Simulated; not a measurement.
# The substitutional impurity Sb_Li in LiTaF6 (R-3) at charge 0, part 2 of 2

One charge state (0) of a substitutional impurity in LiTaF6 (R-3), run in a cell of 64 host atoms with 1 Li taken out and 1 Sb put in.

Plane-wave PAW DFT, LDA; relaxation and single points of a defect supercell.

So far: Starting point; Geometry, LDA.

## (2) Geometry, LDA (continued)

Level of this step: plane-wave PAW DFT, LDA; relaxation of all atoms of a defect supercell.

Relaxation path (22 of 34):

```tsv
step	energy less that of the first step (eV)	largest force component (eV/Å)
1	0.0000	6.0246
3	-5.7794	0.8229
4	-6.1711	0.7015
6	-6.5912	0.3920
7	-6.7156	0.3778
9	-6.9116	0.7600
10	-7.0216	0.5165
12	-7.2831	0.6017
14	-7.4585	0.6404
15	-7.5162	0.3028
17	-7.5528	0.0442
18	-7.5550	0.0447
20	-7.5572	0.0485
21	-7.5600	0.0345
23	-7.6084	0.4544
25	-7.6729	1.1240
26	-7.7453	0.1660
28	-7.8297	0.1528
29	-7.8431	0.2186
31	-7.8620	0.0933
32	-7.8478	0.3118
34	-7.8704	0.0166
```

Relaxation steps 25, 32 were tried and not accepted.

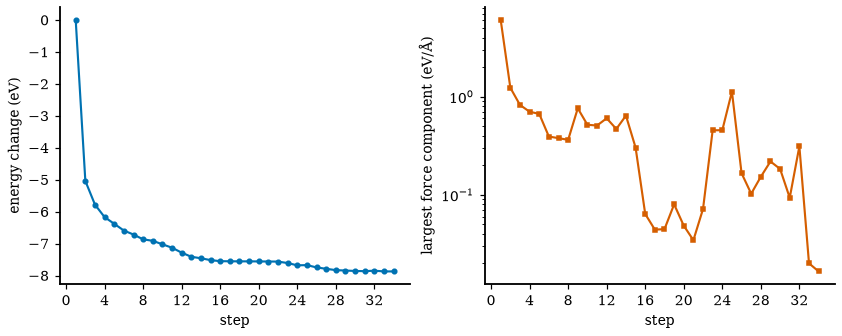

Energy and largest force along the relaxation.

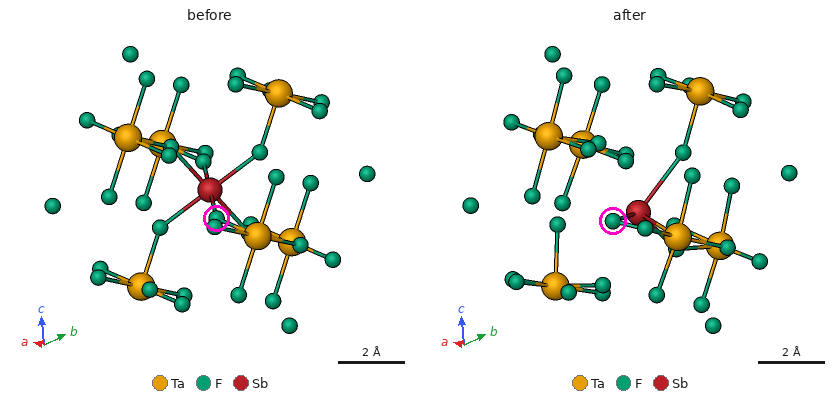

Before and after: the atoms that start within 5 Å of the centre. F29, which moves most, is ringed if it is among them. Bonds to atoms that aren't drawn are left out.

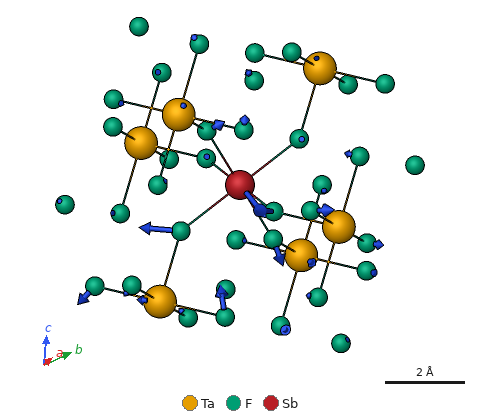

Displacements in the relaxation from the typed sites near the centre, exaggerated, the mean shift taken out; the longest in the cell stands for 1.18 Å. Bonds to atoms that aren't drawn are left out.

The atoms that moved most (Å, from the sites as typed, ahead of the random displacement, the mean shift of all atoms taken out):

```tsv
atom	dx	dy	dz	length
F29	0.978	0.120	0.642	1.176
Sb25	0.177	0.897	0.291	0.960
F31	0.496	-0.507	-0.392	0.810
F56	-0.207	-0.579	0.137	0.630
F30	-0.062	0.444	-0.233	0.505
F62	-0.149	0.269	0.348	0.465
F13	0.235	0.073	-0.351	0.428
F27	-0.120	0.088	0.338	0.370
```

The largest force component ends at 0.0166 eV/Å, within the tolerance of 0.02 eV/Å. The energy fell by 7.87 eV, counted from the randomly displaced start.

Neighbours of Sb25 at the end:

```tsv
atom	distance (Å)
F29	2.145
F30	2.202
F28	2.290
F56	2.453
F27	2.462
Ta42	2.834
F31	2.869
F32	2.949
```

Among the bonds that opened: F31–Sb25 1.95 to 2.87 Å; F32–Sb25 1.95 to 2.95 Å.

## (3) Levels and charges at this geometry

This run also reports how far each state near the gap is spread.

Contents of q0.point/input.yaml:

```yaml
crystal:
  checkpoint: "../q0.relax_smeared.run"
  host: checkpoint
basis:
  ecutwfc: 420
  xc_grid: 2
hamiltonian:
  xc: lda
kpoints:
  mp_grid: { grid: [1, 1, 1], shift: [0.25, 0.25, 0.25] }
scf:
  occupations: { method: fermi_dirac, width: 0.01 }
  max_iter: 60
output:
  forces: true
  eigenvalues: true
  charged_corrections:
    epsilon: 2.33
    static_epsilon: [6.24, 6.24, 6.42]
    defect_position: [0.25, 0.75, 0.75]
  eigenstates: { localisation: true }
  populations: true
  band_densities: [{ bands: [v1, v1] }, { bands: [c1, c1] }]
  write_density: true
  write_potential: true
  volumetric_format: npy
checkpoint:
  write: "../q0.point.run"
  compress: false
  write_wavefunctions: false
  write_every: 100000
```

On the command line:

```
$ dft run input.yaml --threads 4 --pin off --max-ram 6594MiB --backend cpu --events-out ev --progress --plain --runs-dir out
```

Numbers of over 12 decimals in the logs are rounded to 6 here.

The log of the run:

```text
[...]
crystal.checkpoint: the structure is that of <dir>, a `relax` run, at its step 34: its result, under lda at a charge of 0 e; 64 atoms read, 0 with a starting moment; no density is read with it (checkpoint.read); crystal.structure_sha256 for this input is
[...]
Crystal: 64 atoms, lattice volume = 779.824 Å³
Basis set: ecut = 420 eV, 15251 PW (Γ), exchange–correlation on 144×144×144 points (8 copies of the dense FFT grid, shifted against one another)
Bands: 302, of which v1, the nominal top of the filled ones, is band 238 counted from 1 (237 counted from 0)
Symmetry: 1 space group operations
[...]
k-points: 1
[...]
SCF iter   1: F=—  HF=-123376.300589 eV  |F-HF|=—  |Δ(HF+E_count)|=         —  Δρ=2.31e-2  dr2=4.11e0  ethr=1.77e-3  ⟨swp⟩=6.0  Hψ=1283  notcnv=0  defer=7
[...]
SCF iter  11: F=-123375.028988 eV  HF=-123375.028988 eV  |F-HF|=3.49e-8  |Δ(HF+E_count)|=   1.29e-8  Δρ=2.72e-6  dr2=4.54e-8  ethr=2.10e-11  ⟨swp⟩=17.0  Hψ=2488  notcnv=0
SCF 1 converged in 11 iterations: F = -123375.028988 eV  dr2 = 4.54e-8
[...]
SCF converged after 11 iterations
Free energy (F): -123375.028988 eV
[...]
Internal energy: -123375.028988 eV  (E = F + TS)
E sigma→0 (E₀):  -123375.028988 eV
Fermi energy:    6.632363 eV
[...]
--- Forces (eV/Å), atoms counted from 1 ---
  atom   1  Li    -0.00019673     0.00463412    -0.00436842
  atom   2  Ta     0.00446678     0.00426925     0.00869831
  [... 22 atoms left out ...]
  atom  25  Sb     0.00809019     0.00384475     0.00118573
  [... 1 atom left out ...]
  atom  27  F     -0.00005571    -0.00805809    -0.00379592
  atom  28  F     -0.00412741     0.00223745    -0.00454181
  atom  29  F     -0.01030875     0.00058554    -0.01266882
  atom  30  F     -0.00342145    -0.00163586    -0.00628726
  atom  31  F     -0.00412040     0.00390813     0.00153535
  atom  32  F      0.00132191    -0.00301638    -0.00001238
  [... 11 atoms left out ...]
  atom  44  F     -0.00167760     0.00280172     0.00239652
  [... 2 atoms left out ...]
  atom  47  F     -0.00292628    -0.00104079    -0.00135439
  [... 8 atoms left out ...]
  atom  56  F      0.00616498     0.00033787    -0.00668223
  [... 8 atoms left out ...]
  max |Σ_I F_I| component: 2.32e-5 eV/Å
--- Band table (eV) ---
[...]
--- Löwdin populations: 64 sites ---
  site symbol       q [e]
     0     Li      2.2746
     1     Ta     10.9656
  [... 22 atoms left out ...]
    24     Sb     13.9915
  [... 1 atom left out ...]
    26      F      7.3994
    27      F      7.4004
    28      F      7.4281
    29      F      7.4055
    30      F      7.3743
    31      F      7.3912
  [... 11 atoms left out ...]
    43      F      7.4289
  [... 2 atoms left out ...]
    46      F      7.4159
  [... 8 atoms left out ...]
    55      F      7.4297
  [... 8 atoms left out ...]
  spilling = 0.003924 (of n_electrons = 476.000000)
--- Band densities, each state counted as filled ---
  window                                       electrons  max residual (eV)  cut levels
  bands: [v1, v1]                               2.000000             1.2e-9           0
  bands: [c1, c1]                               2.000000             9.4e-5           0
```

Run time: 12 s. Hardware: 4 threads of Intel Xeon Platinum 8488C (Sapphire Rapids), shared host; peak memory 1.6 GiB; 45 s of CPU time.

In the SCF lines HF is the Harris–Foulkes energy and dr2 the Hartree energy of the density residual, in eV; the loop may stop once dr2 is under the threshold and the program's other checks hold. Hψ counts applications of the Hamiltonian.

States next to the filling edge at the first k-point, on the run's own zero (eigenstates.tsv). The participation number counts the atoms that a state is spread over, of 64; bands count from 0.

```tsv
spin	band	energy (eV)	occupation	participation	largest share on	share
both	232	1.367	2.00	9.6	F62	0.18
both	233	1.482	2.00	5.7	F62	0.36
both	234	1.562	2.00	2.6	F3	0.61
both	235	1.922	2.00	3.2	F40	0.40
both	236	2.352	2.00	6.7	Sb25	0.25
both	237	5.914	2.00	4.6	Sb25	0.41
both	238	7.350	0.00	9.3	Ta2	0.26
both	239	7.483	0.00	3.5	Ta10	0.51
both	240	7.545	0.00	7.9	Ta2	0.24
both	241	7.556	0.00	5.8	Ta2	0.37
both	242	7.615	0.00	9.1	Ta2	0.24
```

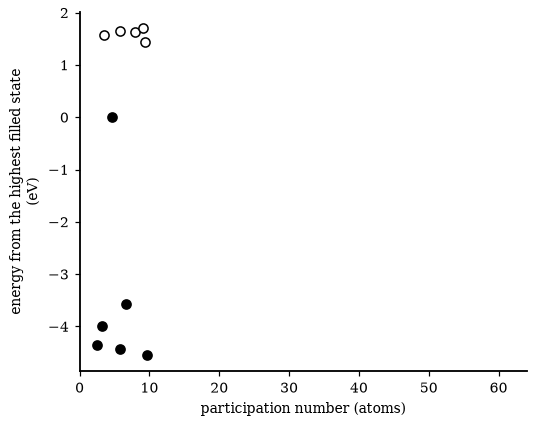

States next to the filling edge at the first k-point: energy against spread. Filled marks are occupied, open marks empty.

Under LDA at one point at (¼, ¼, ¼), the highest filled state is spread over 5 of 64 atoms, and the lowest empty one, 1.44 eV above it, is spread over 9 of 64 atoms.

Löwdin populations of the atoms near the centre, and their excess over far atoms of the same element, which can also hold differences between inequivalent host sites (the log counts sites from 0):

```tsv
atom	distance from the centre (Å)	electrons	excess
Sb25	0.96	13.992	-
F28	1.98	7.400	-0.023
F32	2.04	7.391	-0.032
F27	2.06	7.399	-0.024
F30	2.41	7.406	-0.018
F31	2.58	7.374	-0.049
F29	2.85	7.428	0.004
F56	3.05	7.430	0.006
```

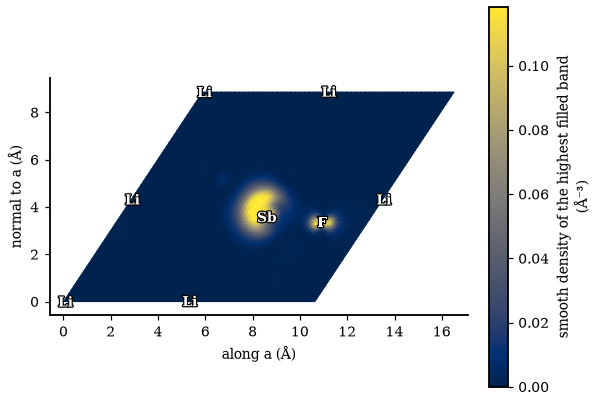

Smooth density of the highest filled band in the ac plane at fractional y = 0.750, through the centre, with atoms of Li and Sb and F within 0.45 Å of it.

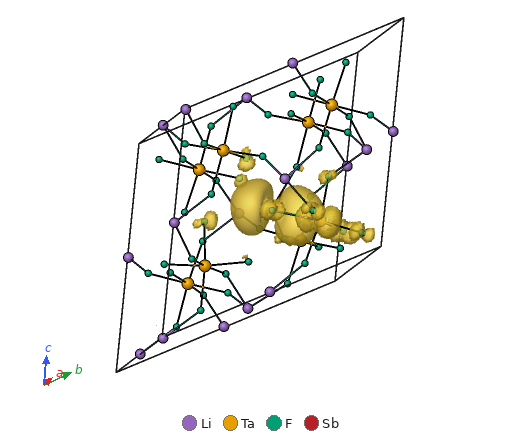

Surface of smooth density of the highest filled band = 0.031 Å⁻³, which holds about 70 % of the integral of its size.

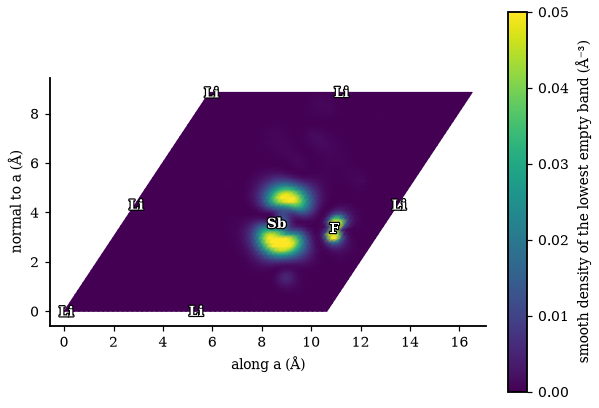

Smooth density of the lowest empty band in the ac plane at fractional y = 0.750, through the centre, with atoms of Li and Sb and F within 0.45 Å of it.

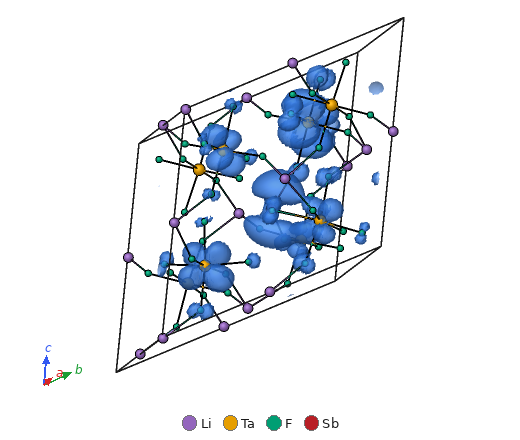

Surface of smooth density of the lowest empty band = 0.017 Å⁻³, which holds about 70 % of the integral of its size.

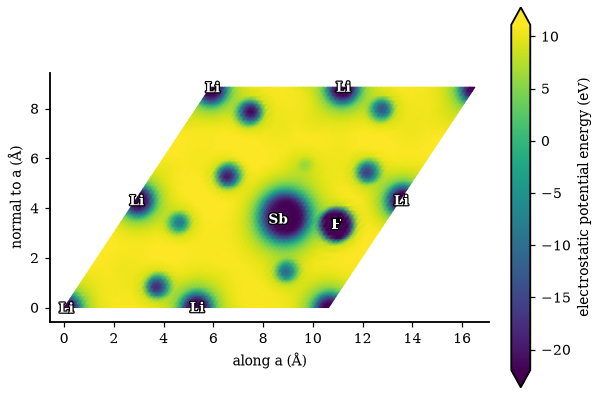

Electrostatic potential energy in the ac plane at fractional y = 0.750, through the centre, with atoms of Li and Sb and F within 0.45 Å of it. With pseudopotentials it is smooth inside the atoms' cores, unlike the true potential.

From the caveats of place-levels on the LDA run of this state at one point at (¼, ¼, ¼), each cut to its opening words:

- charge 0: its displacements don't fall off away from the defect: farther atoms stand 0.087 Å off the host's places

## (4) Outcome

```
charge                                                                 : 0
total moment                                                           : none, the run has no spin polarisation
energy gained in the first finished relaxation of this state as set up : 7.87 eV, from the randomly displaced start
largest displacement from the ideal sites                              : 1.18 Å
neighbours of Sb25                                                     : F 2.15, F 2.20, F 2.29, F 2.45, F 2.46, Ta 2.83, F 2.87 Å
move of Sb25 off its site                                              : 0.96 Å
highest filled state at the first k-point                              : spread over 5 of 64 atoms
lowest empty state at the first k-point                                : 1.44 eV above it, spread over 9 of 64 atoms
```

**Reading.** At charge 0 the cell relaxes by 7.87 eV from its start (a figure that depends in part on that start) in its first finished relaxation; after the last one (LDA) atoms stand up to 1.18 Å from the ideal sites; at the first k-point the highest filled state is spread over 5 of 64 atoms and the lowest empty one lies 1.44 eV above it. place-levels (LDA) holds charge 0 at 0 μB, and puts (+1/0) at 4.55 eV (no change of the lowest state) above the valence top, with a gap of 6.55 eV. The energy fell by 7.870 eV from the randomly displaced start; against the sites as typed, F29 ends farthest off, by 1.18 Å, once the mean shift is taken out. Sb25 ends 0.96 Å from where it was put, so the defect's name tells the start alone. Fixed occupations did not converge here, and a width of 0.01 eV did. Limits: one k-point off the zone centre stands for the whole zone; LDA makes the gap too small and tends to spread out bound carriers; spin–orbit coupling, which can matter with heavy atoms, is left out.

[Logs are printed without paths, hosts, clocks, repeated set-up lines and the standing remarks that a program may print on its own settings, such as how far it seeks lower states.]

[Hosts, paths, dates, database ids (printed as entryN), source tags and the programs' standing remarks are cut or masked in the printed files.]

[A defect's name tells the site on which it was built; relaxed atoms can leave that site.]

[For some hosts the program warned that the k-mesh of the response run may be too coarse for force constants and the static dielectric constant; such warnings are not shown here.]
